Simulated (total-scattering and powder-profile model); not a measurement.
# Li₆ZnO₄: how vibrations blur the distances

Li₆ZnO₄, tetragonal, space group P4₂/nmc (No. 137); a = 6.479 Å and c = 4.607 Å (computed by DFT). G(r) was computed for X-rays from the same positions with three strengths of thermal motion, and cut at Q = 18 Å⁻¹, which leaves small ripples.

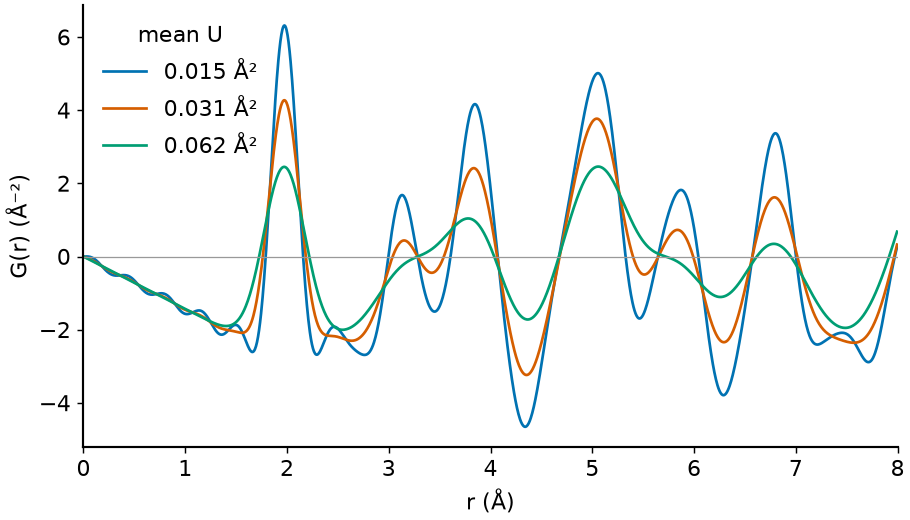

The highest peak shown, at 1.97 Å, sinks from 6.3 to 2.5 Å⁻² as the mean square displacement of the atoms (along one direction) goes from 0.015 to 0.062 Å². A pair's distance spreads by the displacements of both atoms, so its peak has the variance Uᵢ + Uⱼ; the number of pairs, and with it the area, stays. The model lets near neighbours move partly together, which keeps the first peaks sharper than the far ones. The structure is taken as given: this run doesn't tell whether it is the form that the compound takes at room conditions.
